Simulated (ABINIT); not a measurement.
# RbBr (Fm-3m): Bethe-Salpeter spectra with ABINIT

Wanted: excitons and ε₂ of RbBr (Fm-3m), with cost.

Calculated with ABINIT 10.8.3; PBE and many-body steps on it, plane waves.

The database entry behind the starting cell differs from later determinations by our own check (about 0.5 % short), so it need not match the best structure at ambient conditions.

## (1) Set-up

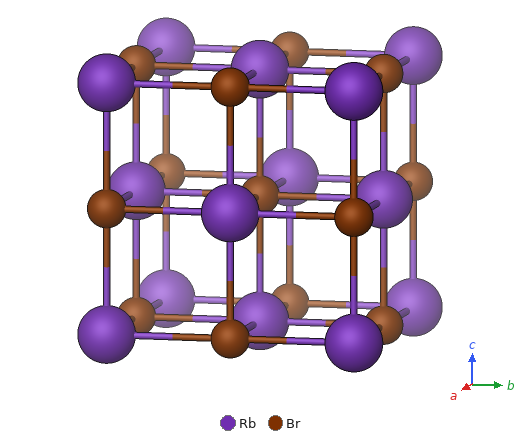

Start, viewed slightly off an axis; rubidium purple, bromine brown. This picture shows the conventional cell, with its axes. Some periodic images of atoms are drawn too.

As a file:

```cif
data_structure
_symmetry_space_group_name_H-M 'P 1'
_symmetry_Int_Tables_number 1
_cell_length_a 4.8465
_cell_length_b 4.8465
_cell_length_c 4.8465
_cell_angle_alpha 60.000
_cell_angle_beta 60.000
_cell_angle_gamma 60.000
_cell_volume 80.50
loop_
_atom_site_label
_atom_site_type_symbol
_atom_site_fract_x
_atom_site_fract_y
_atom_site_fract_z
_atom_site_occupancy
Rb1 Rb 0.00000 0.00000 0.00000 1
Br2 Br 0.50000 0.50000 0.50000 1
```

The cell and positions come from the Crystallography Open Database and are kept as given unless a step says otherwise.

## (2) Empty states on the mesh, 4×4×4 mesh, 457 bands

This step: ABINIT 10.8.3; DFT, PBE, plane waves, norm-conserving pseudopotentials.

The sums over transitions need many empty states on a uniform mesh; this step solves for them.

The input, run.abi:

```
acell 3*1.0 Angstrom
rprim 
  0.000000000000 3.427000000000 3.427000000000
  3.427000000000 0.000000000000 3.427000000000
  3.427000000000 3.427000000000 -0.000000000000
ntypat 2
znucl 37 35
natom 2
typat 1 2
xred 
  0.000000000000 0.000000000000 0.000000000000
  0.500000000000 0.500000000000 0.500000000000
pp_dirpath "pseudos"
pseudos "Rb.upf, Br.upf"
ecut 19
ngkpt 4 4 4
nshiftk 1
shiftk 0 0 0
kptopt 1
chksymbreak 0
irdden 1
istwfk *1
nband 457
prtvol 0
optdriver 6
gwr_task "HDIAGO"
paral_kgb 0
occopt 1
indata_prefix "in"
outdata_prefix "out"
tmpdata_prefix "tmp"
```

The run is started by

```
OMP_NUM_THREADS=1 mpirun -n 4 abinit run.abi > log
```

Output:

```text
.Version 10.8.3 of ABINIT. v10.8.2 released Aug 2026.

 Symmetries : space group Fm -3 m (#225); Bravais cF (face-center cubic)
[... echo of the input left out ...]
== DATASET  1 ==================================================================
-   mpi_nproc: 4, omp_nthreads: 1 (-1 if OMP is not activated)

--- !DatasetInfo
iteration_state: {dtset: 1, }
dimensions: {natom: 2, nkpt: 8, mband: 457, nsppol: 1, nspinor: 1, nspden: 1, mpw: 2180, }
cutoff_energies: {ecut:  19.0, pawecutdg:  -1.0, }
[...]
Direct band gap semiconductor
 Fundamental gap:     4.364 (eV)
   VBM:    -1.042 (eV) at k: [ 0.0000E+00,  0.0000E+00,  0.0000E+00]
   CBM:     3.322 (eV) at k: [ 0.0000E+00,  0.0000E+00,  0.0000E+00]
 Direct gap:         4.364 (eV) at k: [ 0.0000E+00,  0.0000E+00,  0.0000E+00]

== END DATASET(S) ==============================================================
================================================================================

 -outvars: echo values of variables after computation  --------
           etotal      0.0000000000E+00
            nband         457
             nkpt           8
          spgroup         225
 [... the other variables as echoed above ...]

 Calculation completed.
```

It took 22 s on 4 MPI ranks of Arm Neoverse V1, shared host; peak memory 1.3 GiB; 89 s of CPU time.

Numbers from this step:

```
gap                                                           : 4.364 eV
k of the valence top                                          : 0, 0, 0
k of the conduction bottom                                    : 0, 0, 0
least direct gap                                              : 4.364 eV
k points computed                                             : 8
lowest point of the top converged band, above the valence top : 175.7721 eV
```

On this mesh the gap is 4.364 eV.

The density comes from a self-consistent run that is not shown.

## (3) Screening, 4×4×4 mesh, 449 bands, screening to 239.5 eV

The RPA dielectric matrix is built and inverted for each q.

This step: RPA screening on PBE, plane waves, norm-conserving pseudopotentials.

Edit run.abi of step 2 so:

```diff
@@ -20,10 +20,11 @@
 chksymbreak 0
-irdden 1
 istwfk *1
-nband 457
-prtvol 0
-optdriver 6
-gwr_task "HDIAGO"
-paral_kgb 0
 occopt 1
+irdwfk 1
+optdriver 3
+nband 449
+ecuteps 8.8
+inclvkb 2
+awtr 1
+symchi 1
 indata_prefix "in"
```

Output:

```text
.Version 10.8.3 of ABINIT. v10.8.2 released Aug 2026.

 Symmetries : space group Fm -3 m (#225); Bravais cF (face-center cubic)
[... echo of the input left out ...]
== DATASET  1 ==================================================================
-   mpi_nproc: 4, omp_nthreads: 1 (-1 if OMP is not activated)

--- !DatasetInfo
iteration_state: {dtset: 1, }
dimensions: {natom: 2, nkpt: 8, mband: 449, nsppol: 1, nspinor: 1, nspden: 1, mpw: 2180, }
cutoff_energies: {ecut:  19.0, pawecutdg:  -1.0, }
[...]
--------------------------------------------------------------------------------
[... chi0 elements left out ...]
 For q-point:  0.000010 0.000020 0.000030
  dielectric constant =   2.3654
  dielectric constant without local fields =   2.8438

  Average fulfillment of the sum rule on Im[epsilon] for q-point    1 :     97.90  [%]
[... wings left out ...]
  q-point number  2        q = ( 0.250000, 0.000000, 0.000000) [r.l.u.]
--------------------------------------------------------------------------------
[... chi0 elements left out ...]
  Average fulfillment of the sum rule on Im[epsilon] for q-point    2 :     99.99  [%]

 [... 6 further q-points ...]
```

Run time: 4.6 min. Hardware: 4 MPI ranks; peak memory 2.2 GiB; 18 min of CPU time.

Numbers from this step:

| Property | Result |
| --- | --- |
| ε∞ with local fields, on this mesh, along the program's q direction | 2.365 |
| the same without local fields | 2.844 |
| plasma frequency | 16.56 eV |
| plane waves in the screening matrix | 645 |

Local fields lower ε∞ by 17 %.

## (4) Self-energy, 4×4×4 mesh, 449 bands, screening to 239.5 eV

The self-energy is evaluated for the states that the input lists, and the levels follow from it, in one-shot runs by the linearised quasiparticle equation.

This step: G0W0 on PBE, plane waves, norm-conserving pseudopotentials.

Edit run.abi of step 3 so:

```diff
@@ -23,8 +23,15 @@
 irdwfk 1
-optdriver 3
+optdriver 4
 nband 449
+gwcalctyp 0
+ecutsigx 19
+symsigma 1
+nkptgw 1
+kptgw 
+  0.0000000000 0.0000000000 0.0000000000
+bdgw 
+  6 12
 ecuteps 8.8
-inclvkb 2
-awtr 1
-symchi 1
+irdscr 1
+ppmodel 1
 indata_prefix "in"
```

Output:

```text
.Version 10.8.3 of ABINIT. v10.8.2 released Aug 2026.

 Symmetries : space group Fm -3 m (#225); Bravais cF (face-center cubic)
[... echo of the input left out ...]
== DATASET  1 ==================================================================
-   mpi_nproc: 4, omp_nthreads: 1 (-1 if OMP is not activated)

--- !DatasetInfo
iteration_state: {dtset: 1, }
dimensions: {natom: 2, nkpt: 8, mband: 449, nsppol: 1, nspinor: 1, nspden: 1, mpw: 2180, }
cutoff_energies: {ecut:  19.0, pawecutdg:  -1.0, }
[...]
10   6.243  -7.381  -3.248  -2.987   0.862  -0.160  -6.393   0.987   7.231
       11   6.243  -7.381  -3.248  -2.987   0.862  -0.160  -6.393   0.987   7.231
       12   6.243  -7.381  -3.248  -2.987   0.862  -0.160  -6.393   0.987   7.231

== END DATASET(S) ==============================================================
================================================================================

 -outvars: echo values of variables after computation  --------
           etotal      0.0000000000E+00
            nband         449
             nkpt           8
          spgroup         225
 [... the other variables as echoed above ...]

 Calculation completed.
```

Wall time 2.1 min (4 MPI ranks); peak memory 2.8 GiB.

Numbers from this step:

```yaml
g0w0_gap_on_the_points_computed: 6.867 eV
starting_gap_on_the_mesh: 4.364 eV
k_of_the_valence_top: 0, 0, 0
k_of_the_conduction_bottom: 0, 0, 0
least_direct_g0w0_gap_on_the_computed_points: 6.867 eV
```

The gap on the mesh goes from 4.36 eV to 6.87 eV, a correction of +2.50 eV.

The gap opens by 2.503 eV; the next steps shift the empty bands rigidly by 2.503 eV.

## (5) Excitons

Optical absorption needs the electron-hole interaction, solved here in a basis of vertical transitions on the mesh.

This step: Bethe-Salpeter equation on PBE with a scissors shift, plane waves, norm-conserving pseudopotentials.

Edit run.abi of step 4 so:

```diff
@@ -23,15 +23,17 @@
 irdwfk 1
-optdriver 4
-nband 449
-gwcalctyp 0
-ecutsigx 19
-symsigma 1
-nkptgw 1
-kptgw 
-  0.0000000000 0.0000000000 0.0000000000
-bdgw 
-  6 12
-ecuteps 8.8
+optdriver 99
+bs_calctype 1
+mbpt_sciss 2.503 eV
+bs_loband 6
+nband 14
+bs_exchange_term 1
+bs_coulomb_term 11
+bs_coupling 0
+bs_algorithm 1
+bs_freq_mesh 0 13 0.1 eV
+zcut 0.15 eV
+ecuteps 4
+ecutwfn 12
+inclvkb 2
 irdscr 1
-ppmodel 1
 indata_prefix "in"
```

Output:

```text
.Version 10.8.3 of ABINIT. v10.8.2 released Aug 2026.

 Symmetries : space group Fm -3 m (#225); Bravais cF (face-center cubic)
[... echo of the input left out ...]
== DATASET  1 ==================================================================
-   mpi_nproc: 4, omp_nthreads: 1 (-1 if OMP is not activated)

--- !DatasetInfo
iteration_state: {dtset: 1, }
dimensions: {natom: 2, nkpt: 8, mband: 14, nsppol: 1, nspinor: 1, nspden: 1, mpw: 1090, }
cutoff_energies: {ecut:  12.0, pawecutdg:  -1.0, }
electrons: {nelect:   1.60000000E+01, charge:   0.00000000E+00, occopt:   1.00000000E+00, tsmear:   1.00000000E-02, }

 Exciton: Calculation of dielectric properties by solving the Bethe-Salpeter equation
 in frequency domain and reciprocal space on a transitions basis set.
 Based on a program developed by L. Reining, V. Olevano, F. Sottile,
 S. Albrecht, and G. Onida. Incorporated in ABINIT by M. Giantomassi.

.Using double precision arithmetic ; gwpc =  8

[... cell and pseudopotentials left out ...]
--------------------------------------------------------------------------------

 ==== K-mesh for the wavefunctions ====
 Number of points in the irreducible wedge :     8
[... list of points left out ...]
 Together with 48 symmetry operations and time-reversal symmetry
 yields    64 points in the full Brillouin Zone.

 ==== Q-mesh for the screening function ====
 Number of points in the irreducible wedge :     8
[... list of points left out ...]
 Together with 48 symmetry operations and time-reversal symmetry
 yields    64 points in the full Brillouin Zone.

 vcoul_init : cutoff-mode = AUXILIARY_FUNCTION
 q-points for optical limit:   1
     1)      0.000010    0.000020    0.000030
 setmesh: FFT mesh size selected  =    24x   24x   24
          total number of points  =        13824

 ==== Fundamental parameters for the solution of the Bethe-Salpeter equation: ====
 Algorithm: Direct diagonalization.
 Dimension of the v, W matrices,  npweps  = 181
 Cutoff for the wavefunctions,    npwwfn  = 1067
 Number of k-points in the IBZ,   nkibz   = 8
 Highest empty band included,     nband   = 14
 === Spin UP ===
 Number of resonant transitions          1152
 Lowest occupied state                   6
 Highest occupied state                  8
 Lowest unoccupied state                 9
 Highest unoccupied state                14
 Minimum frequency [eV]           Emin    =   0.00
 Maximum frequency [eV]           Emax    =  13.00
 Frequency step [eV]              dE      =   0.10
 Lorentzian broadening [eV]       eta     =   0.15
 RPA L0 with KS energies and KS wavefunctions
 Scissors operator energy [eV] =          2.50
 Local fields effects (v term) included
 Excitonic effects (W term) included
 Full W_GG' included
 W is read from an external SCR file
 Resonant-only calculation (Hermitian case)

 Calculating epsilon_Macro(q-->0,w), along the following directions:
 q = (  1.190152  0.000000  0.000000) [r.l.u.]
 q = (  0.000000  1.190152  0.000000) [r.l.u.]
 q = (  0.000000  0.000000  1.190152) [r.l.u.]
 q = (  0.000000  1.030702  1.030702) [r.l.u.]
 q = (  1.030702  0.000000  1.030702) [r.l.u.]
 q = (  1.030702  1.030702  0.000000) [r.l.u.]
 Number of electrons calculated from density =   15.9965; Expected =   16.0000
 average of density, n =  0.029448
 r_s =    2.0089
 omega_plasma =   16.5533 [eV]

. Writing resonant excitonic Hamiltonian on file out_BSR; file size=   0.01 [Gb].
 Direct diagonalization of the resonant excitonic Hamiltonian, Matrix size= 1152
. Using LAPACK sequential version.
 Excitonic eigenvalues in eV up to n=   32
   5.78118   5.78324   5.78345   6.76393   6.77367   6.77468   7.13451   7.15840
   7.17058   7.17993   7.18701   7.18730   7.20475   7.24298   7.24568   7.25045
   7.26214   7.26528   7.29756   7.29958   7.35642   7.35942   7.36086   7.36167
   7.37557   7.38711   7.38841   7.40369   7.44719   7.44749   7.45042   7.47211

 First excitonic eigenvalue=    5.78 [eV]
 Last  excitonic eigenvalue=   13.29 [eV]

 GW  direct gap       6.87  0.00 [eV]
 EXC direct gap       5.78  0.00 [eV]
 EXC binding energy   1.09  0.00 [eV]

 Excitonic eigenvalues up to the GW energy gap [eV]
  1 (  5.78  0.00)
  2 (  5.78  0.00)
  3 (  5.78  0.00)
  4 (  6.76  0.00)
  5 (  6.77  0.00)
  6 (  6.77  0.00)

 Macroscopic dielectric function:
 omega [eV] <KS_RPA_nlf>  <GW_RPA_nlf>  <BSE>
   0.0000   2.2407   0.0000   1.9307   0.0000   2.1110   0.0000
   0.1000   2.2409   0.0007   1.9308   0.0003   2.1111   0.0005
   0.2000   2.2416   0.0014   1.9311   0.0006   2.1117   0.0010
   0.3000   2.2428   0.0021   1.9316   0.0008   2.1125   0.0016
   0.4000   2.2445   0.0029   1.9322   0.0011   2.1137   0.0021
   0.5000   2.2466   0.0036   1.9331   0.0014   2.1153   0.0026
   0.6000   2.2492   0.0043   1.9341   0.0017   2.1172   0.0032
   0.7000   2.2524   0.0051   1.9353   0.0020   2.1195   0.0037
   0.8000   2.2560   0.0059   1.9368   0.0023   2.1222   0.0043
   0.9000   2.2602   0.0067   1.9384   0.0026   2.1252   0.0048

 Writing KS-RPA macroscopic dielectric function without local fields to file: out_RPA_NLF_MDF
 Writing GW-RPA macroscopic dielectric function without local fields to file: out_GW_NLF_MDF
 Writing EXC Macroscopic dielectric function to file: out_EXC_MDF

== END DATASET(S) ==============================================================
================================================================================

 -outvars: echo values of variables after computation  --------
           etotal      0.0000000000E+00
            nband          14
             nkpt           8
          spgroup         225
 [... the other variables as echoed above ...]

 Calculation completed.
```

The job ended after 48 s (4 MPI ranks; peak memory 0.37 GiB).

Numbers from this step:

| Item | Value |
| --- | --- |
| direct gap of the transition levels | 6.867 eV |
| transitions in the window | 1152 |
| first strong exciton (over a fiftieth of the strongest listed) | 5.781 eV |
| lowest state | 5.781 eV |
| binding of the lowest state below the direct gap | 1.086 eV |
| Coulomb term of one mesh cell | 1.001 eV |

The binding is 1.1 times the screened Coulomb term of one mesh cell (1.00 eV), so it is not shown settled.

The lowest state lies at 5.781 eV, 1.086 eV under the direct gap.

Lines within 3 meV are set at the lowest of them, and the highest group, which the list may cut short, is left out; lines within 3 meV are set at the lowest of them, and the highest group, which the list may cut short, is left out. Lines of the exciton spectrum (strongest = 100):

```csv
position (eV),lines merged,"oscillator strength, relative"
5.781,3,92
6.764,1,55
6.774,2,100
7.135,1,0.2
7.158,1,5.0
7.171,1,4.6
7.180,1,0.0
7.187,2,0.3
7.205,1,15
```

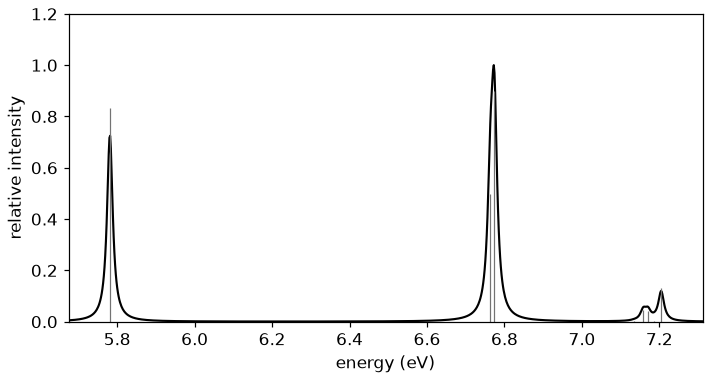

The exciton spectrum, broadened with Lorentzians of width 0.018 eV; bars mark the lines.

The ε₂ has structure finer than the step of the table below, so its rows give means over 0.5 eV, whole bins alone (the curve runs from 0 to 13 eV). Peaks (eV: height): BSE 5.80: 2.86, 6.80: 4.72, 8.20: 2.45, 9.60: 3.31, 10.20: 3.44, 11.50: 2.80; no electron-hole interaction 6.90: 0.760, 8.30: 3.86, 10.10: 3.66, 11.80: 4.19; Kohn-Sham, no shift 4.40: 0.752, 5.80: 3.87, 7.60: 3.66, 9.30: 4.19.

Mean over the three Cartesian directions of q; broadening 0.15 eV; transition window only. Limits: finite bands, cutoff and mesh; no spin-orbit coupling; exciton not shown settled in the k mesh. The ε₂ by photon energy; means over each step:

| photon energy (eV) | BSE | no electron-hole interaction | Kohn-Sham, no shift |
| --- | --- | --- | --- |
| 0.5 | 0.00265 | 0.00140 | 0.00361 |
| 1.0 | 0.00545 | 0.00290 | 0.00752 |
| 1.5 | 0.00860 | 0.00444 | 0.0120 |
| 2.0 | 0.0123 | 0.00616 | 0.0176 |
| 2.5 | 0.0171 | 0.00815 | 0.0253 |
| 3.0 | 0.0235 | 0.0105 | 0.0376 |
| 3.5 | 0.0329 | 0.0134 | 0.0637 |
| 4.0 | 0.0485 | 0.0170 | 0.216 |
| 4.5 | 0.0795 | 0.0220 | 0.477 |
| 5.0 | 0.171 | 0.0292 | 0.260 |
| 5.5 | 1.02 | 0.0409 | 1.23 |
| 6.0 | 1.44 | 0.0664 | 2.24 |
| 6.5 | 1.88 | 0.216 | 2.07 |
| 7.0 | 2.57 | 0.482 | 3.17 |
| 7.5 | 1.59 | 0.262 | 3.27 |
| 8.0 | 1.87 | 1.21 | 2.30 |
| 8.5 | 1.87 | 2.26 | 2.24 |
| 9.0 | 1.75 | 2.06 | 3.55 |
| 9.5 | 2.51 | 3.17 | 3.39 |
| 10.0 | 2.82 | 3.28 | 2.76 |
| 10.5 | 2.66 | 2.31 | 1.40 |
| 11.0 | 2.28 | 2.24 | 0.472 |
| 11.5 | 2.41 | 3.55 | 0.255 |
| 12.0 | 1.59 | 3.40 | 0.0939 |
| 12.5 | 0.587 | 2.77 | 0.0570 |

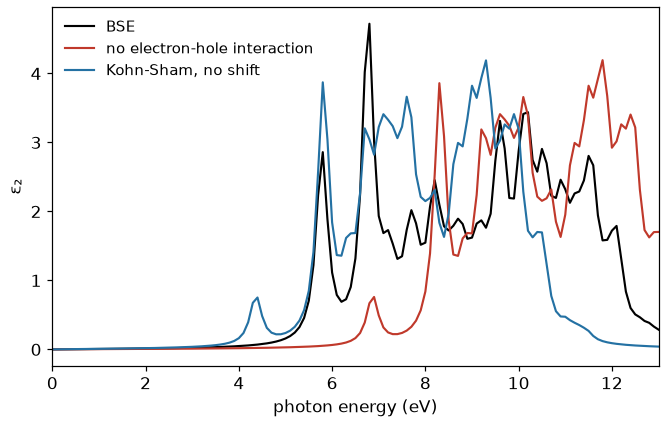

ε₂ against photon energy.

## (6) Triplet (no exchange term)

Edit run.abi of step 5 so:

```diff
@@ -27,4 +27,4 @@
 bs_loband 6
-nband 14
-bs_exchange_term 1
+nband 12
+bs_exchange_term 0
 bs_coulomb_term 11
@@ -32,3 +32,3 @@
 bs_algorithm 1
-bs_freq_mesh 0 13 0.1 eV
+bs_freq_mesh 0 11 0.1 eV
 zcut 0.15 eV
```

Output:

```text
.Version 10.8.3 of ABINIT. v10.8.2 released Aug 2026.

 Symmetries : space group Fm -3 m (#225); Bravais cF (face-center cubic)
[... echo of the input left out ...]
== DATASET  1 ==================================================================
-   mpi_nproc: 4, omp_nthreads: 1 (-1 if OMP is not activated)

--- !DatasetInfo
iteration_state: {dtset: 1, }
dimensions: {natom: 2, nkpt: 8, mband: 12, nsppol: 1, nspinor: 1, nspden: 1, mpw: 1090, }
cutoff_energies: {ecut:  12.0, pawecutdg:  -1.0, }
electrons: {nelect:   1.60000000E+01, charge:   0.00000000E+00, occopt:   1.00000000E+00, tsmear:   1.00000000E-02, }

 Exciton: Calculation of dielectric properties by solving the Bethe-Salpeter equation
 in frequency domain and reciprocal space on a transitions basis set.
 Based on a program developed by L. Reining, V. Olevano, F. Sottile,
 S. Albrecht, and G. Onida. Incorporated in ABINIT by M. Giantomassi.

.Using double precision arithmetic ; gwpc =  8

[... cell and pseudopotentials left out ...]
--------------------------------------------------------------------------------

 ==== K-mesh for the wavefunctions ====
 Number of points in the irreducible wedge :     8
[... list of points left out ...]
 Together with 48 symmetry operations and time-reversal symmetry
 yields    64 points in the full Brillouin Zone.

 ==== Q-mesh for the screening function ====
 Number of points in the irreducible wedge :     8
[... list of points left out ...]
 Together with 48 symmetry operations and time-reversal symmetry
 yields    64 points in the full Brillouin Zone.

 vcoul_init : cutoff-mode = AUXILIARY_FUNCTION
 q-points for optical limit:   1
     1)      0.000010    0.000020    0.000030
 setmesh: FFT mesh size selected  =    24x   24x   24
[...]
average of density, n =  0.029448
 r_s =    2.0089
 omega_plasma =   16.5533 [eV]

. Writing resonant excitonic Hamiltonian on file out_BSR; file size=   0.00 [Gb].
 Direct diagonalization of the resonant excitonic Hamiltonian, Matrix size= 768
. Using LAPACK sequential version.
 Excitonic eigenvalues in eV up to n=   32
   5.73714   5.74136   5.74164   6.65514   6.67391   6.67507   7.09331   7.09739
   7.11443   7.11771   7.18253   7.18821   7.18904   7.21805   7.22156   7.22741
   7.23878   7.24318   7.26498   7.26767   7.36019   7.36327   7.36509   7.36666
   7.36943   7.38296   7.38359   7.40409   7.42906   7.44654   7.44683   7.45042

 First excitonic eigenvalue=    5.74 [eV]
 Last  excitonic eigenvalue=   12.04 [eV]

 GW  direct gap       6.87  0.00 [eV]
 EXC direct gap       5.74  0.00 [eV]
 EXC binding energy   1.13  0.00 [eV]

 Excitonic eigenvalues up to the GW energy gap [eV]
  1 (  5.74  0.00)
  2 (  5.74  0.00)
  3 (  5.74  0.00)
  4 (  6.66  0.00)
  5 (  6.67  0.00)
  6 (  6.68  0.00)

 Macroscopic dielectric function:
 omega [eV] <KS_RPA_nlf>  <GW_RPA_nlf>  <BSE>
   0.0000   2.0299   0.0000   1.7629   0.0000   1.9889   0.0000
   0.1000   2.0302   0.0006   1.7630   0.0002   1.9891   0.0006
   0.2000   2.0308   0.0013   1.7633   0.0005   1.9897   0.0011
[...]
0.8000   2.0439   0.0053   1.7683   0.0020   2.0012   0.0047
   0.9000   2.0477   0.0060   1.7697   0.0023   2.0045   0.0053

 Writing KS-RPA macroscopic dielectric function without local fields to file: out_RPA_NLF_MDF
 Writing GW-RPA macroscopic dielectric function without local fields to file: out_GW_NLF_MDF
 Writing EXC Macroscopic dielectric function to file: out_EXC_MDF

== END DATASET(S) ==============================================================
================================================================================

 -outvars: echo values of variables after computation  --------
           etotal      0.0000000000E+00
            nband          12
             nkpt           8
          spgroup         225
 [... the other variables as echoed above ...]

 Calculation completed.
```

Run time: 22 s. Hardware: 4 MPI ranks; peak memory 0.35 GiB; 90 s of CPU time.

The lowest triplet lies at 5.737 eV; without spin-orbit coupling triplets are dark, so no spectrum is read.

(Part 1 of 3 ends here.)

[Paths, hosts, dates, memory and timing lines, banners, echoed tables and standing remarks are left out of the program output.]

[Logs are printed without paths, hosts, clocks, repeated set-up lines and the standing remarks that a program may print on its own settings, such as how far it seeks lower states.]

[Runs of the session that timed out or met a known fault of the program may be left out.]

[Hosts, paths, dates, database ids (printed as entryN), source tags and the programs' standing remarks are cut or masked in the printed files.]

[G0W0 gaps are taken among the corrected bands and points alone; a level outside them can change the order at an edge.]

[Where the unnamed code stands beside ABINIT at settings called matched, ABINIT's density can come from a denser mesh and the files from another edition; pairs whose starting gaps differed by over 0.03 eV were left out, so agreement reads better than it is.]
